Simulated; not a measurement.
**Geometry relaxation, with input and output: Mo$_{3}$N$_{4}$**

Mo$_{3}$N$_{4}$ (14 atoms in the cell), computed with DFT PBE, scalar-relativistic, plane waves, PAW, no spin polarisation.

The structure derives from an entry of the Crystallography Open Database. It belongs to a series of runs on one base structure; here: 6 of 6 W sites taken by Mo, cell and atoms relaxed.

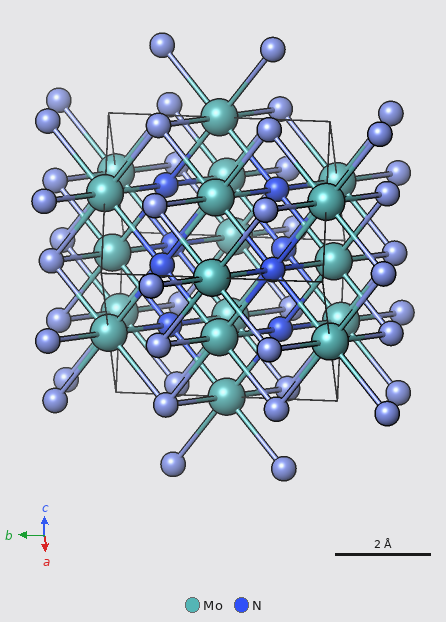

*The input geometry (ball-and-stick view of the cell of the calculation, seen at an oblique angle; neighbours outside the cell are drawn fainter).*

### Input
```yaml
crystal:
  lattice:
    - [-4.2018977801, 4.2018977801, 0.0]
    - [0.0, 4.2018977801, -4.2018977801]
    - [-4.2018977801, 0.0, -4.2018977801]
  atoms:
    - { symbol: Mo, position: [0.0, 0.5, 0.5] }
    - { symbol: Mo, position: [0.5, 0.0, 0.0] }
    - { symbol: Mo, position: [0.0, 0.5, 0.0] }
    - { symbol: Mo, position: [0.5, 0.0, 0.5] }
    - { symbol: Mo, position: [0.0, 0.0, 0.5] }
    - { symbol: Mo, position: [0.5, 0.5, 0.0] }
    - { symbol: "N", position: [0.75, 0.75, 0.75] }
    - { symbol: "N", position: [0.25, 0.25, 0.25] }
    - { symbol: "N", position: [0.25, 0.75, 0.25] }
    - { symbol: "N", position: [0.75, 0.25, 0.75] }
    - { symbol: "N", position: [0.25, 0.25, 0.75] }
    - { symbol: "N", position: [0.75, 0.75, 0.25] }
    - { symbol: "N", position: [0.25, 0.75, 0.75] }
    - { symbol: "N", position: [0.75, 0.25, 0.25] }
basis:
  ecutwfc: 420
kpoints:
  mp_grid: { grid: [8, 8, 8] }
hamiltonian:
  xc: pbe
scf:
  occupations: { method: gaussian, width: 0.1 }
output:
  forces: true
  stress: true
  eigenvalues: true
relax:
  adjacent_minimum: "off"
  f_tol: 0.015
  max_steps: 60
  cell: { stress_tol: 0.15 }
```

Launched with:
```bash
dft run input.yaml --threads 2 --pin off --max-ram 5120MiB --backend cpu --events-out ev --progress --plain --runs-dir out
```

### What the program printed
```
Engine: dft, x86_64-unknown-linux-gnu
Pseudopotentials: kind: paw
Pseudopotential: Mo, paw, valence charge 14, recommended cutoff 420 eV (normal), Mo.paw
Pseudopotential: N, paw, valence charge 5, recommended cutoff 420 eV (normal), N.paw
Functional definition: PBE
  parameter kappa = 0.804
  parameter beta = 0.06672455060314922
  exchange = pbe_x(kappa = kappa, mu = beta*pi^2/3)
  correlation = pbe_c(beta = beta)
Crystal: 14 atoms, lattice volume = 148.377 Å³
Basis set: ecut = 420 eV, 2891 PW (Γ), exchange–correlation on 80×80×80 points (8 copies of the dense FFT grid, shifted against one another)
Bands: 76, of which v1, the nominal top of the filled ones, is band 62 counted from 1 (61 counted from 0)
Symmetry: 96 space group operations
Space group: Pm-3m (ITA 221), of the structure as read, at distance tolerance 5.3e-5 Å
k-points: 29 of 512
Non-local potential: Mo, projectors of the file, l = 0: 3, l = 1: 2, l = 2: 2, l = 3: 1
Non-local potential: N, projectors of the file, l = 0: 2, l = 1: 2, l = 2: 1
PAW form: soft (Blöchl's): semilocal exchange-correlation on the pseudo side does not see the compensation charge
PAW one-centre angular grid: Mo, 590 points (default); XC on 64 Gauss nodes
PAW one-centre angular grid: N, 110 points (default); XC on 64 Gauss nodes
Initial density: superposition of atomic densities (neutral atoms: chi_scale 0, normalization atom), corrected by the library's trained network
Initial wavefunctions: pseudopotential atomic-orbital guess
Functional: x = pbe(κ = 0.804, μ = 0.2195149727645171), c = pbe(β = 0.06672455060314922)
SCF iter   1: F=—  HF=-32810.077142 eV  |F-HF|=—  |Δ(HF+E_count)|=         —  Δρ=5.79e-3  dr2=4.21e-2  ethr=1.77e-3  ⟨swp⟩=6.8  Hψ=7974  notcnv=0
preconditioner: auto → LDOS  [metal: Δε(μ)=0.011 eV  Ē_g=8.215 eV  σ=0.100 eV  W_gap=0.06  n_scr=58 (ndim 8)  ℏωp=26.6 eV  f_vac=0.017  D(μ)=9.31/eV (n_scr^D=112)  β→1.0]
SCF iter   2: F=—  HF=-32810.077902 eV  |F-HF|=—  |Δ(HF+E_count)|=   7.60e-4  Δρ=2.59e-3  dr2=7.26e-3  ethr=3.40e-5  ⟨swp⟩=2.0  Hψ=4150  notcnv=0
SCF iter   3: F=—  HF=-32810.076003 eV  |F-HF|=—  |Δ(HF+E_count)|=   1.90e-3  Δρ=6.87e-4  dr2=5.32e-4  ethr=5.86e-6  ⟨swp⟩=2.2  Hψ=3475  notcnv=0
SCF iter   4: F=—  HF=-32810.075920 eV  |F-HF|=—  |Δ(HF+E_count)|=   8.34e-5  Δρ=1.47e-4  dr2=1.88e-5  ethr=4.29e-7  ⟨swp⟩=2.0  Hψ=3118  notcnv=0
SCF iter   5: F=—  HF=-32810.075805 eV  |F-HF|=—  |Δ(HF+E_count)|=   1.15e-4  Δρ=2.63e-5  dr2=1.30e-6  ethr=1.52e-8  ⟨swp⟩=2.0  Hψ=3856  notcnv=0
SCF iter   6: F=-32810.075805 eV  HF=-32810.075805 eV  |F-HF|=5.41e-9  |Δ(HF+E_count)|=   1.69e-7  Δρ=3.69e-6  dr2=1.46e-8  ethr=8.06e-11  ⟨swp⟩=9.6  Hψ=9961  notcnv=0
SCF 1 converged in 6 iterations: F = -32810.075805 eV  dr2 = 1.46e-8
  greatest PAW one-centre occupation: 0.998 electrons in one spin orbital (limit 2), on the Mo atom at site 3 (counted from 0), in its partial waves of l = 0
relax step   1: F+E_penalty+E_count = -32810.07580487 eV  Δ(F+E_penalty+E_count) = +0.000e0 eV  max|allowed force component| = 7.693e-27 eV/Å  Δτ_max = 0.0000 Å  P = -0.003 GPa  Ω = 148.377 Å³  (6 SCF iters, dr2 threshold 1.00e-7 eV, accepted)
Initial density: handed on by an earlier stage of this run
Initial wavefunctions: pseudopotential atomic-orbital guess (no wavefunctions were taken with the density)
iter 1 solved again at ethr=1.22e-7 eV; its pass at ethr=3.10e-3 eV (dr2=1.51e-4 eV) is discarded
SCF iter   1: F=—  HF=-32810.075911 eV  |F-HF|=—  |Δ(HF+E_count)|=         —  Δρ=3.99e-6  dr2=1.44e-8  ethr=1.22e-7  ⟨swp⟩=4.0  Hψ=15367  notcnv=0
eigensolver tolerance schedule: the retry pair's looser diagonalisation over-reported the residual by 10486.54 of it (diagonalisation noise at 0.70 of the residual, at the tolerance the schedule requests for it); recorded, not acted on — ethr = c·dr2/N_el stays at c = 1.0e-1
preconditioner: auto → LDOS  [metal: Δε(μ)=0.012 eV  Ē_g=8.210 eV  σ=0.100 eV  W_gap=0.07  n_scr=58 (ndim 8)  ℏωp=26.6 eV  f_vac=0.019  D(μ)=9.24/eV (n_scr^D=112)  β→1.0]
SCF iter   2: F=—  HF=-32810.075805 eV  |F-HF|=—  |Δ(HF+E_count)|=   1.06e-4  Δρ=1.45e-6  dr2=1.06e-9  ethr=1.02e-12  ⟨swp⟩=6.3  Hψ=12982  notcnv=0
SCF iter   3: F=-32810.075805 eV  HF=-32810.075805 eV  |F-HF|=7.28e-12  |Δ(HF+E_count)|=  1.82e-10  Δρ=2.71e-7  dr2=3.97e-11  ethr=1.00e-12  ⟨swp⟩=2.2  Hψ=7757  notcnv=0
SCF 2 converged in 3 iterations: F = -32810.075805 eV  dr2 = 3.97e-11
  greatest PAW one-centre occupation: 0.998 electrons in one spin orbital (limit 2), on the Mo atom at site 5 (counted from 0), in its partial waves of l = 0
relax step   2: F+E_penalty+E_count = -32810.07580488 eV  Δ(F+E_penalty+E_count) = -9.575e-9 eV  max|allowed force component| = 2.791e-28 eV/Å  Δτ_max = 0.0000 Å  P = -0.003 GPa  Ω = 148.377 Å³  stress off target by 3.03e-3 GPa  SCF on the basis re-selected at this cell (its energy is not comparable with the rows above)  (3 SCF iters)
```

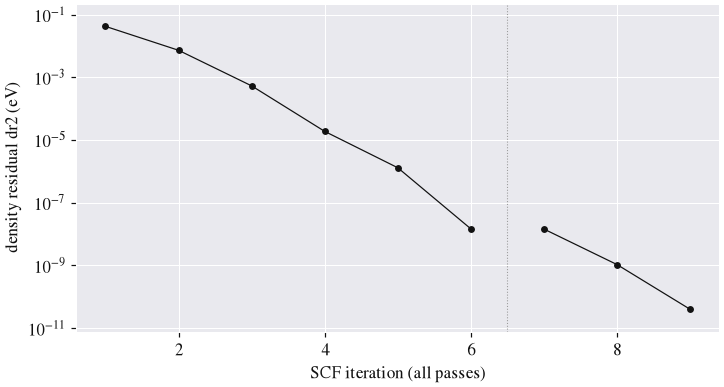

*Convergence of the self-consistent field: density residual dr2 against the SCF iteration. The dotted lines part the SCF passes of the relaxation: geometry steps, rejected trials and re-solves on a re-selected basis.*

The passes take 6 and 3 iterations.

```
basis re-selected at this cell: Δ(F+E_penalty+E_count) = -9.575e-9 eV, ΔP = +0.000 GPa vs the last step (what re-selecting the basis moved, of the pressure what is left beyond the Pulay correction that the steps carried, after the strain that the cell walked since its last selection, with what the two solves' SCF thresholds leave and, on support functions, any second-order correction that the steps lacked; it is no measure of the basis error at this ecutwfc). This SCF's stress stands 3.03e-3 GPa from its target on what of the cell is left free (relax.cell.stress_tol is 1.50e-1 GPa) and its largest allowed force component is 2.79e-28 eV/Å (relax.f_tol is 1.50e-2 eV/Å): within both
SCF converged after 3 iterations
Free energy (F): -32810.075805 eV
Harris-Foulkes:  -32810.075805 eV  (|F-HF|=7.28e-12)
Internal energy: -32810.029616 eV  (E = F + TS)
E sigma→0 (E₀):  -32810.052710 eV
Entropy (-TS):   -0.046189 eV (-3.299 meV/atom)
Fermi energy:    17.435101 eV
--- Per-component energies (eV) ---
  E_band       = -430.713405
  E_kinetic    = 3688.334629
  E_local      = -7074.191579  (includes V_loc(G=0)·N_el)
  E_nonlocal   = 1214.077220
  E_hartree    = 2366.966247
  E_xc         = -1580.558756
  E_vxc        = -1984.265160  (∫ρ·V_xc dr)
  E_paw        = -20220.110809  (= ΣΔE_a)
  E_vpaw       = -1008.602649  (= ΣTr[D̂ρ^β])
  E_aug_tail   = 0.001247  (compensation charges beyond the density's cutoff)
  E_ewald      = -11204.547815
  E_smearing   = -0.046189  (= −TS)
  E_closure    = -0.000000  (closes the sum)
  Σ components = -32810.075805   (vs F -32810.075805, Δ=0.00e0)
--- Forces (eV/Å), atoms counted from 1 ---
  atom   1  Mo    -0.00000000    -0.00000000    -0.00000000
  atom   2  Mo    -0.00000000    -0.00000000    -0.00000000
  atom   3  Mo    -0.00000000    -0.00000000     0.00000000
  atom   4  Mo    -0.00000000    -0.00000000    -0.00000000
  atom   5  Mo    -0.00000000    -0.00000000    -0.00000000
  atom   6  Mo    -0.00000000     0.00000000    -0.00000000
  atom   7  N      0.00000000     0.00000000     0.00000000
  atom   8  N      0.00000000     0.00000000     0.00000000
  atom   9  N      0.00000000    -0.00000000     0.00000000
  atom  10  N      0.00000000    -0.00000000     0.00000000
  atom  11  N      0.00000000     0.00000000    -0.00000000
  atom  12  N     -0.00000000     0.00000000    -0.00000000
  atom  13  N      0.00000000     0.00000000     0.00000000
  atom  14  N      0.00000000     0.00000000     0.00000000
  max |Σ_I F_I| component: 5.10e-28 eV/Å
--- Stress (GPa, compression-positive) ---
       -0.003027       0.000000       0.000000
        0.000000      -0.003027      -0.000000
        0.000000       0.000000      -0.003027
  P = ⅓ Tr σ = -0.0030 GPa (-0.030 kbar)
--- Band table (eV; the first three rows and the last of 29) ---
  k-point 0: bands = ["-45.0608", "-44.9678", "-44.9678", "-44.9678", "-44.9225", "-44.9225", "-19.9337", "-19.4997", "-19.4997", "-19.4997", "-19.3437", "-19.3437", "-19.3437", "-18.9891", "-18.9891", "-18.9789", "-18.9789", "-18.9789", "-18.8574", "-18.8574", "-18.8574", "-18.7428", "-18.7428", "-18.7428", "-0.7407", "1.1671", "1.6884", "2.0913", "2.0913", "3.4941", "3.4941", "3.4941", "8.1468", "8.1468", "8.1468", "9.6884", "10.4217", "10.4217", "10.4217", "10.7149", "10.7149", "10.7149", "11.8731", "11.8731", "11.8731", "12.6484", "12.6484", "12.6484", "13.9569", "13.9569", "13.9569", "14.7340", "14.7340", "14.7340", "15.0734", "15.0734", "15.9233", "15.9233", "15.9233", "16.6003", "16.6003", "16.6003", "16.9475", "16.9475", "18.1191", "18.1191", "18.1191", "18.3038", "18.9804", "18.9804", "18.9804", "19.3041", "19.3041", "19.3041", "19.6756", "19.6756"]
  k-point 1: bands = ["-45.0573", "-44.9714", "-44.9661", "-44.9661", "-44.9242", "-44.9242", "-19.9105", "-19.5094", "-19.4799", "-19.4799", "-19.3337", "-19.3312", "-19.3312", "-19.0012", "-19.0012", "-18.9879", "-18.9879", "-18.9701", "-18.8849", "-18.8596", "-18.8596", "-18.7544", "-18.7544", "-18.7520", "-0.6612", "1.2371", "1.5732", "2.1352", "2.1352", "3.3708", "3.4256", "3.4256", "8.2693", "8.2693", "8.3147", "9.8061", "10.5117", "10.5117", "10.5248", "10.8152", "10.8152", "10.8161", "11.7076", "11.7076", "11.7576", "12.4141", "12.5821", "12.5821", "13.7974", "13.7974", "14.1858", "14.3775", "14.6774", "14.6774", "15.0165", "15.0165", "15.2799", "15.5814", "15.5814", "16.8025", "16.8025", "17.0969", "17.5147", "17.5147", "17.9140", "17.9140", "18.1553", "18.6390", "18.6828", "18.9440", "18.9440", "19.2884", "19.2974", "19.2974", "19.5785", "19.5785"]
  k-point 2: bands = ["-45.0473", "-44.9815", "-44.9612", "-44.9612", "-44.9291", "-44.9291", "-19.8466", "-19.5392", "-19.4241", "-19.4241", "-19.3027", "-19.2971", "-19.2971", "-19.0384", "-19.0384", "-19.0171", "-19.0171", "-18.9600", "-18.9450", "-18.8610", "-18.8610", "-18.7827", "-18.7827", "-18.7781", "-0.4314", "1.2613", "1.4412", "2.2628", "2.2628", "3.0476", "3.2405", "3.2405", "8.6209", "8.6209", "8.7644", "10.1288", "10.7619", "10.7619", "10.8292", "11.1097", "11.1097", "11.1199", "11.2359", "11.2359", "11.3914", "11.9677", "12.3671", "12.3671", "13.3557", "13.3557", "13.6087", "14.2501", "14.7027", "14.7027", "14.7376", "14.8771", "14.8771", "15.2118", "15.2118", "17.2256", "17.2256", "17.3384", "17.3384", "17.6882", "17.8588", "18.2604", "18.5899", "18.5899", "18.9318", "18.9318", "19.0042", "19.2599", "19.2599", "19.3038", "19.3038", "19.5712"]
  k-point 28: bands = ["-45.0011", "-45.0011", "-44.9684", "-44.9684", "-44.9356", "-44.9356", "-19.5578", "-19.5578", "-19.3578", "-19.3578", "-19.2588", "-19.2588", "-19.1611", "-19.1611", "-19.0514", "-19.0514", "-19.0278", "-19.0278", "-18.9562", "-18.9562", "-18.9354", "-18.9354", "-18.8268", "-18.8268", "0.4195", "0.4195", "2.1612", "2.1612", "2.4468", "2.4468", "3.0916", "3.0916", "9.1035", "9.1035", "9.7881", "9.7881", "10.7091", "10.7091", "10.9757", "10.9757", "11.1167", "11.1167", "11.2582", "11.2582", "11.9924", "11.9924", "12.3692", "12.3692", "12.6758", "12.6758", "12.8142", "12.8142", "13.3329", "13.3329", "15.5815", "15.5815", "15.9327", "15.9327", "16.9521", "16.9521", "17.4759", "17.4759", "17.6667", "17.6667", "17.7173", "17.7173", "17.9707", "17.9707", "18.9388", "18.9388", "19.1140", "19.1140", "19.2112", "19.2112", "19.2246", "19.2246"]
--- Relaxed structure (1 steps of the walk, 1 accepted, 1 SCFs on fresh bases) ---
  F+E_penalty+E_count = -32810.07580488 eV   max|allowed force component| = 2.791e-28 eV/Å   (the final SCF, on the basis selected at the relaxed cell)
  cell:  # Å, volume = 148.3770 Å³
    - [-4.2018977801, 4.2018977801, 0.0]
    - [0.0, 4.2018977801, -4.2018977801]
    - [-4.2018977801, 0.0, -4.2018977801]
  atoms:
    - { symbol: Mo, position: [0.0, 0.5, 0.5] }
    - { symbol: Mo, position: [0.5, 0.0, 0.0] }
    - { symbol: Mo, position: [0.0, 0.5, 0.0] }
    - { symbol: Mo, position: [0.5, 0.0, 0.5] }
    - { symbol: Mo, position: [0.0, 0.0, 0.5] }
    - { symbol: Mo, position: [0.5, 0.5, 0.0] }
    - { symbol: N, position: [0.75, 0.75, 0.75] }
    - { symbol: N, position: [0.25, 0.25, 0.25] }
    - { symbol: N, position: [0.25, 0.75, 0.25] }
    - { symbol: N, position: [0.75, 0.25, 0.75] }
    - { symbol: N, position: [0.25, 0.25, 0.75] }
    - { symbol: N, position: [0.75, 0.75, 0.25] }
    - { symbol: N, position: [0.25, 0.75, 0.75] }
    - { symbol: N, position: [0.75, 0.25, 0.25] }
```

### Trajectory as extended XYZ (Å, eV, eV/Å), 2 frames, from step=1 to step=2
```
14
Lattice="-4.2019 4.2019 0.0000 0.0000 4.2019 -4.2019 -4.2019 0.0000 -4.2019" Properties=species:S:1:pos:R:3:forces:R:3 step=1 energy=-32810.07581 pressure_GPa=-0.00
Mo   -2.1009    2.1009   -4.2019    0.0000   0.0000   0.0000
Mo   -2.1009    2.1009    0.0000    0.0000   0.0000   0.0000
Mo    0.0000    2.1009   -2.1009    0.0000   0.0000   0.0000
Mo   -4.2019    2.1009   -2.1009    0.0000   0.0000   0.0000
Mo   -2.1009    0.0000   -2.1009    0.0000   0.0000   0.0000
Mo   -2.1009    4.2019   -2.1009    0.0000   0.0000   0.0000
N    -6.3028    6.3028   -6.3028    0.0000   0.0000   0.0000
N    -2.1009    2.1009   -2.1009    0.0000   0.0000   0.0000
N    -2.1009    4.2019   -4.2019    0.0000   0.0000   0.0000
N    -6.3028    4.2019   -4.2019    0.0000   0.0000   0.0000
N    -4.2019    2.1009   -4.2019    0.0000   0.0000   0.0000
N    -4.2019    6.3028   -4.2019    0.0000   0.0000   0.0000
N    -4.2019    4.2019   -6.3028    0.0000   0.0000   0.0000
N    -4.2019    4.2019   -2.1009    0.0000   0.0000   0.0000
14
Lattice="-4.2019 4.2019 0.0000 0.0000 4.2019 -4.2019 -4.2019 0.0000 -4.2019" Properties=species:S:1:pos:R:3:forces:R:3 step=2 energy=-32810.07581 pressure_GPa=-0.00
Mo   -2.1009    2.1009   -4.2019    0.0000   0.0000   0.0000
Mo   -2.1009    2.1009    0.0000    0.0000   0.0000   0.0000
Mo    0.0000    2.1009   -2.1009    0.0000   0.0000   0.0000
Mo   -4.2019    2.1009   -2.1009    0.0000   0.0000   0.0000
Mo   -2.1009    0.0000   -2.1009    0.0000   0.0000   0.0000
Mo   -2.1009    4.2019   -2.1009    0.0000   0.0000   0.0000
N    -6.3028    6.3028   -6.3028    0.0000   0.0000   0.0000
N    -2.1009    2.1009   -2.1009    0.0000   0.0000   0.0000
N    -2.1009    4.2019   -4.2019    0.0000   0.0000   0.0000
N    -6.3028    4.2019   -4.2019    0.0000   0.0000   0.0000
N    -4.2019    2.1009   -4.2019    0.0000   0.0000   0.0000
N    -4.2019    6.3028   -4.2019    0.0000   0.0000   0.0000
N    -4.2019    4.2019   -6.3028    0.0000   0.0000   0.0000
N    -4.2019    4.2019   -2.1009    0.0000   0.0000   0.0000
```

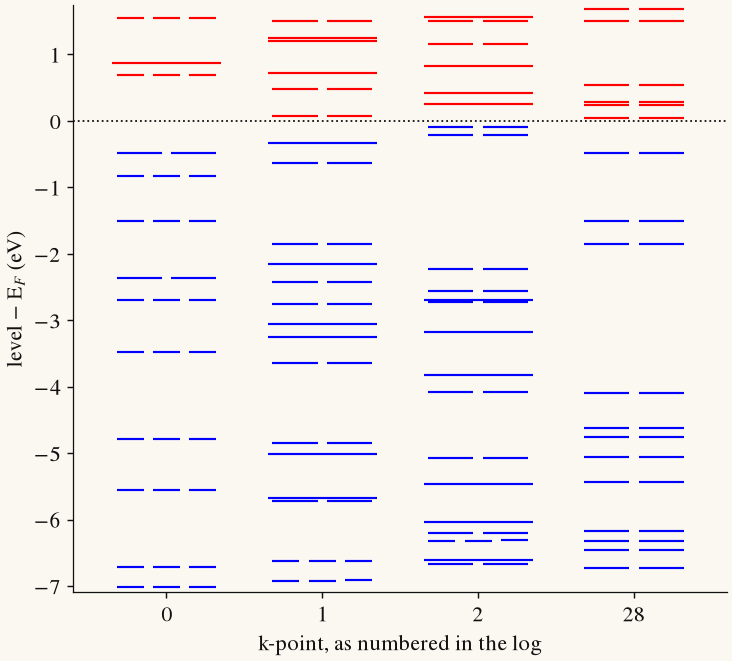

*Kohn–Sham levels near the Fermi level (dotted) at the few k-points that the log prints; levels within 0.02 eV of each other stand side by side.*

The system is metallic on the full mesh.

### Summary

- outcome: converged
- space group (tolerance 0.01 Å): Pm-3m (221)
- electrons treated: 124
- free energy: −32810.0758 eV
- Fermi energy: 17.435 eV
- gap on the k-point mesh: none (metallic)
- pressure: 0.00 GPa
- final volume: 148.38 Å³
- largest force (length of the vector) at the end: under 0.001 eV/Å
- final cell: a = 5.942 Å, b = 5.942 Å, c = 5.942 Å, α = 60.00°, β = 60.00°, γ = 60.00°
- hardware: 2 threads of Intel Xeon @ 2.50GHz (Skylake/Cascade Lake), 64 GiB of memory available, shared host
- wall time: 20 s (CPU time 39 s)
- peak memory: 0.67 GiB
